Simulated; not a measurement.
**InP: single-point calculation**

- system: InP (Cm, 4 atoms in the cell)
- method: DFT PBE, scalar-relativistic, plane waves, PAW, no spin polarisation

The structure derives from a Materials Project entry. Figures and captions count atoms from 1; the log counts them from 0 in places.

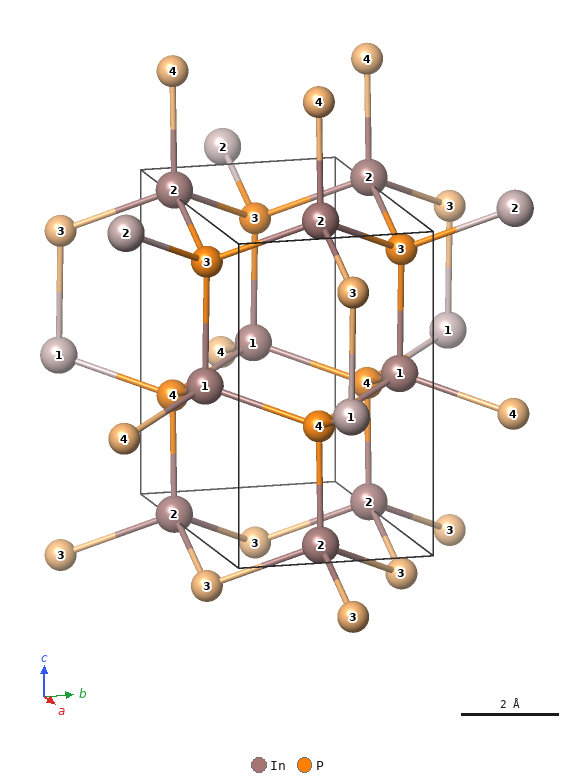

The structure as given in the input (ball-and-stick view of the cell 2 times as large as that of the calculation, set on its symmetry axes, seen slightly off an axis; neighbours outside the cell are drawn fainter; atoms are numbered from 1 in the order of the input). Near neighbours in the crystal (not all of them lie inside the picture): In has 4 P at 2.50 to 2.68 Å; P has 4 In at 2.50 to 2.68 Å.

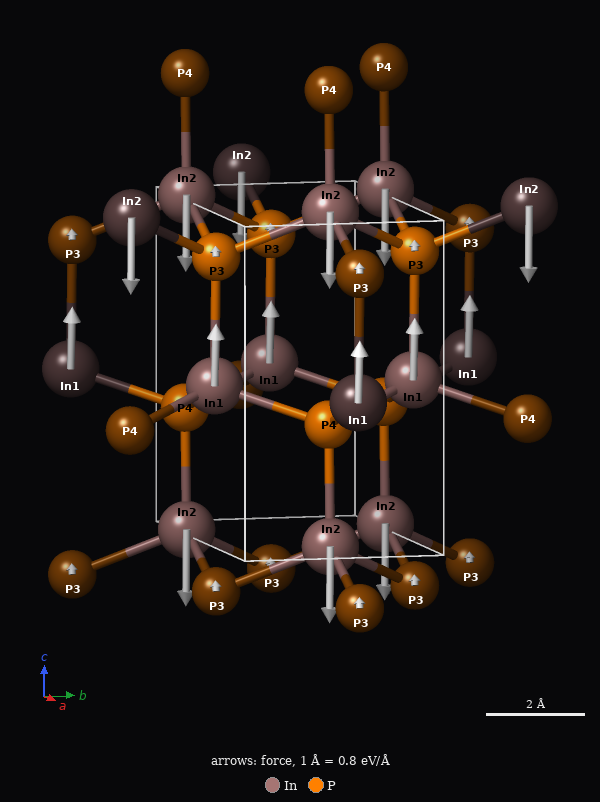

Forces on the atoms as white arrows (ball-and-stick view of the cell 2 times as large as that of the calculation, set on its symmetry axes, seen slightly off an axis; neighbours outside the cell are drawn fainter; atoms are numbered from 1 in the order of the input); the smallest are left out. The largest act on In2 (1.28 eV/Å); In1 (1.05 eV/Å). The geometry is not a stationary point of this energy.

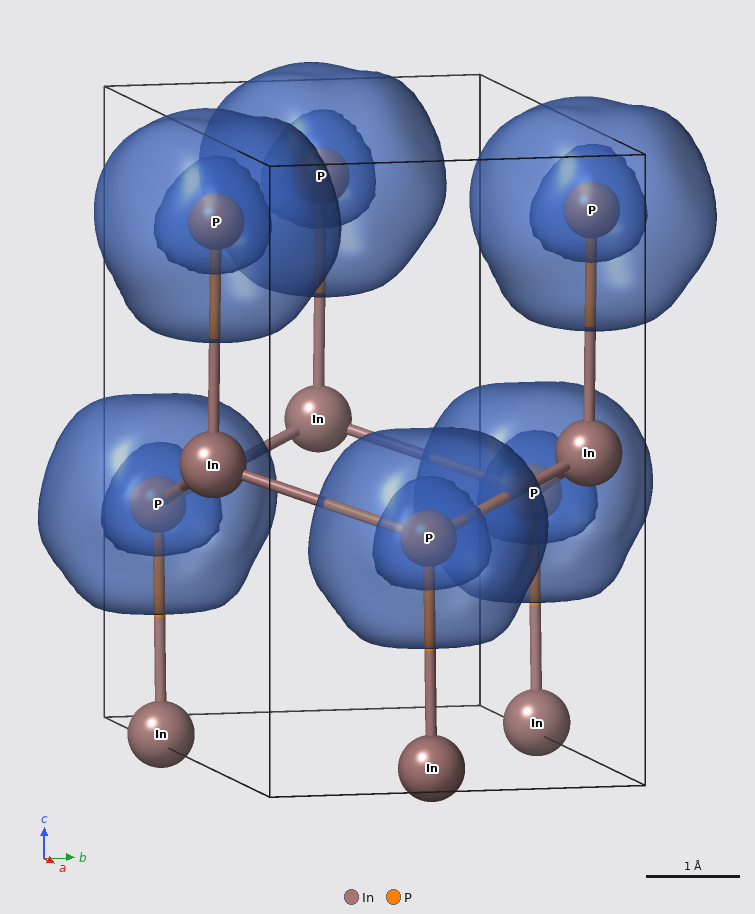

Isosurface of the ELF at 0.65 (blue), seen slightly off an axis. Only the valence region is drawn (cores and ρ < 0.01 e/Å³ removed). Sticks mark near contacts. The outline is the cell set on symmetry axes. Values along the shortest contacts: In–P (2.50 Å): the ELF is about 0.55 at the midpoint. In–P (2.62 Å): the ELF is about 0.55 at the midpoint. In a PAW calculation such maps are meaningful between the atoms, not at the nuclei.

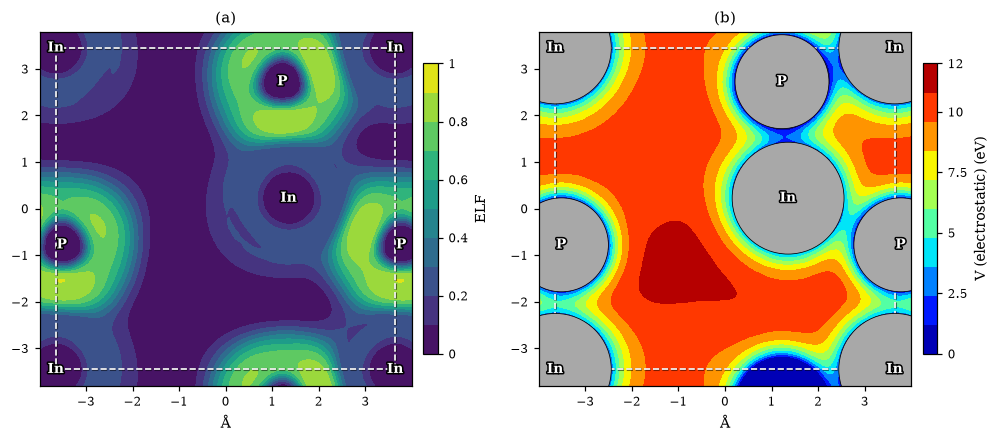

(a) electron localisation function; (b) electrostatic potential (local pseudopotential plus Hartree) felt by an electron on the (010) plane of the conventional cell. Grey discs, where drawn, cover atomic cores. In–P (2.50 Å): the ELF is about 0.55 at the midpoint. In–P (2.62 Å): the ELF is about 0.55 at the midpoint. In–P (2.68 Å): the ELF is about 0.55 at the midpoint. Outside the cores the potential energy rises away from the atoms and is highest about 2.5 Å from the nearest atoms; outside the discs it spans about 11 eV, and its zero is arbitrary.

These pictures come from the run below.

## The input
```yaml
crystal:
  lattice:
    - [4.2074731288, 0.0, 0.0]
    - [-2.1037365644, 3.6437786153, 0.0]
    - [0.0, 0.0, 6.9021159787]
  atoms:
    - { symbol: In, position: [0.6571024193, 0.3142048386, 0.4837716862] }
    - { symbol: In, position: [0.3428975807, 0.6857951614, 0.0164283382] }
    - { symbol: P, position: [0.6750694616, 0.3501389232, 0.8711735469] }
    - { symbol: P, position: [0.3249305384, 0.6498610768, 0.3786284287] }
basis:
  ecutwfc: 420
kpoints:
  mp_grid: { grid: [9, 9, 6] }
hamiltonian:
  xc: pbe
  pseudopotentials: { kind: paw }
scf:
  occupations: { method: gaussian, width: 0.05 }
output:
  forces: true
  stress: true
  eigenvalues: true
  write_density: true
  write_potential: true
  elf: true
  volumetric_format: npy
```

Run as:
```bash
dft run input.yaml --threads 1 --pin off --max-ram 2048MiB --backend cpu --events-out ev --progress --plain --runs-dir out
```

## Log
```
Engine: dft, aarch64-unknown-linux-gnu
Pseudopotentials: kind: paw
Pseudopotential: In, paw, valence charge 13, recommended cutoff 420 eV (normal), In.paw
Pseudopotential: P, paw, valence charge 5, recommended cutoff 420 eV (normal), P.paw
Functional definition: PBE
  parameter kappa = 0.804
  parameter beta = 0.06672455060314922
  exchange = pbe_x(kappa = kappa, mu = beta*pi^2/3)
  correlation = pbe_c(beta = beta)
Crystal: 4 atoms, lattice volume = 105.817 Å³
Basis set: ecut = 420 eV, 2057 PW (Γ), exchange–correlation on 60×60×96 points (8 copies of the dense FFT grid, shifted against one another)
Bands: 22, of which v1, the nominal top of the filled ones, is band 18 counted from 1 (17 counted from 0)
Symmetry: 2 space group operations
Space group: Cm (ITA 8), of the structure as read, at distance tolerance 4.7e-5 Å
k-points: 140 of 486 (time reversal used)
Non-local potential: In, projectors of the file, l = 0: 2, l = 1: 2, l = 2: 2, l = 3: 2
Non-local potential: P, projectors of the file, l = 0: 2, l = 1: 2, l = 2: 2
PAW form: soft (Blöchl's): semilocal exchange-correlation on the pseudo side does not see the compensation charge
PAW one-centre angular grid: In, 590 points (default); XC on 64 Gauss nodes
PAW one-centre angular grid: P, 110 points (default); XC on 64 Gauss nodes
Initial density: superposition of atomic densities (neutral atoms: chi_scale 0, normalization atom), corrected by the library's trained network
Initial wavefunctions: pseudopotential atomic-orbital guess
Functional: x = pbe(κ = 0.804, μ = 0.2195149727645171), c = pbe(β = 0.06672455060314922)
SCF iter   1: F=—  HF=-12707.861364 eV  |F-HF|=—  |Δ(HF+E_count)|=         —  Δρ=1.77e-3  dr2=7.80e-3  ethr=1.77e-3  ⟨swp⟩=7.1  Hψ=16627  notcnv=0
preconditioner: auto → Resta (q_TF=auto, 2.280 Å⁻¹)  ε∞=3.7  [insulator: Δε(μ)=0.229 eV  Ē_g=13.109 eV  σ=0.050 eV  W_gap=1.00  n_scr=22 (ndim 8)  ℏωp=21.7 eV  f_vac=0.037  D(μ)=0.00/eV (n_scr^D=0)  ε∞_Penn≈3.7]
SCF iter   2: F=—  HF=-12707.855085 eV  |F-HF|=—  |Δ(HF+E_count)|=   6.28e-3  Δρ=9.06e-4  dr2=1.20e-3  ethr=2.17e-5  ⟨swp⟩=2.3  Hψ=7016  notcnv=0
SCF iter   3: F=—  HF=-12707.854896 eV  |F-HF|=—  |Δ(HF+E_count)|=   1.89e-4  Δρ=2.93e-4  dr2=1.81e-4  ethr=3.34e-6  ⟨swp⟩=2.6  Hψ=5426  notcnv=0
SCF iter   4: F=—  HF=-12707.854944 eV  |F-HF|=—  |Δ(HF+E_count)|=   4.78e-5  Δρ=1.35e-4  dr2=2.76e-5  ethr=5.04e-7  ⟨swp⟩=2.0  Hψ=3864  notcnv=0
SCF iter   5: F=—  HF=-12707.854972 eV  |F-HF|=—  |Δ(HF+E_count)|=   2.78e-5  Δρ=2.75e-5  dr2=1.47e-6  ethr=7.67e-8  ⟨swp⟩=3.0  Hψ=6567  notcnv=0
SCF iter   6: F=—  HF=-12707.854973 eV  |F-HF|=—  |Δ(HF+E_count)|=   1.61e-6  Δρ=1.26e-5  dr2=2.12e-7  ethr=4.07e-9  ⟨swp⟩=2.1  Hψ=4320  notcnv=0
SCF iter   7: F=-12707.854973 eV  HF=-12707.854973 eV  |F-HF|=1.92e-8  |Δ(HF+E_count)|=   2.48e-7  Δρ=2.44e-6  dr2=1.23e-8  ethr=2.78e-10  ⟨swp⟩=12.6  Hψ=24784  notcnv=0
SCF 1 converged in 7 iterations: F = -12707.854973 eV  dr2 = 1.23e-8
  greatest PAW one-centre occupation: 0.981 electrons in one spin orbital (limit 2), on the In atom at site 0 (counted from 0), in its partial waves of l = 2
SCF converged after 7 iterations
Free energy (F): -12707.854973 eV
Harris-Foulkes:  -12707.854973 eV  (|F-HF|=1.92e-8)
Internal energy: -12707.854972 eV  (E = F + TS)
E sigma→0 (E₀):  -12707.854973 eV
Entropy (-TS):   -0.000001 eV (-0.000 meV/atom)
Fermi energy:    6.709103 eV
--- Per-component energies (eV) ---
  E_band       = -123.018871
  E_kinetic    = 624.502567
  E_local      = -2872.520712  (includes V_loc(G=0)·N_el)
  E_nonlocal   = 802.636712
  E_hartree    = 1132.518524
  E_xc         = -551.996334
  E_vxc        = -318.123836  (∫ρ·V_xc dr)
  E_paw        = -9450.298801  (= ΣΔE_a)
  E_vpaw       = -624.550856  (= ΣTr[D̂ρ^β])
  E_aug_tail   = 0.000058  (compensation charges beyond the density's cutoff)
  E_ewald      = -2392.696985
  E_smearing   = -0.000001  (= −TS)
  E_closure    = 0.000000  (closes the sum)
  Σ components = -12707.854973   (vs F -12707.854973, Δ=0.00e0)
--- Forces (eV/Å), atoms counted from 1 ---
  atom   1  In     0.00000000     0.10876086     1.04180398
  atom   2  In     0.00000000    -0.05071559    -1.27945779
  atom   3  P      0.00000000    -0.03879405     0.18118105
  atom   4  P      0.00000000    -0.01925089     0.05648708
  max |Σ_I F_I| component: 1.43e-5 eV/Å
--- Stress (GPa, compression-positive) ---
        0.246271       0.000000       0.000000
        0.000000       0.055708      -0.093608
        0.000000      -0.093608       0.224030
  P = ⅓ Tr σ = 0.1753 GPa (1.753 kbar)
--- Band table (eV; the first three rows and the last of 140) ---
  k-point 0: bands = ["-8.0006", "-7.9625", "-7.9613", "-7.8199", "-7.8186", "-7.6200", "-7.5003", "-7.4979", "-7.4169", "-7.4159", "-4.9000", "-3.1432", "0.8916", "5.2832", "5.3200", "6.3211", "6.5251", "6.6023", "6.8159", "7.6184", "10.2077", "10.3997"]
  k-point 1: bands = ["-7.9994", "-7.9625", "-7.9614", "-7.8198", "-7.8186", "-7.6210", "-7.5002", "-7.4980", "-7.4170", "-7.4159", "-4.8403", "-3.2958", "1.1884", "5.3118", "5.3573", "5.4038", "6.4757", "6.5372", "7.3267", "7.9475", "10.2823", "10.4425"]
  k-point 2: bands = ["-7.9971", "-7.9625", "-7.9615", "-7.8196", "-7.8188", "-7.6231", "-7.5000", "-7.4982", "-7.4172", "-7.4159", "-4.6862", "-3.6136", "1.9454", "4.2129", "5.4052", "5.4447", "6.3534", "6.3960", "7.5462", "8.4661", "10.4754", "10.5667"]
  k-point 139: bands = ["-8.0838", "-7.9208", "-7.9025", "-7.8393", "-7.8179", "-7.5834", "-7.5411", "-7.4784", "-7.4269", "-7.4046", "-3.5385", "-2.7939", "1.1424", "1.6846", "3.6535", "4.5008", "4.7265", "5.0512", "8.8599", "9.2199", "10.3715", "10.9535"]
```

## Summary

```tsv
quantity	value
outcome	converged
space group (tolerance 0.01 Å)	Cm (8)
electrons treated	36
free energy	−12707.8550 eV
Fermi energy	6.709 eV
gap on the k-point mesh	0.21 eV
pressure	0.18 GPa
largest force (length of the vector)	1.280 eV/Å
hardware	1 thread of Arm Neoverse N1, 98 GiB of memory available, shared host
wall time	77 s
peak memory	0.5 GiB
```
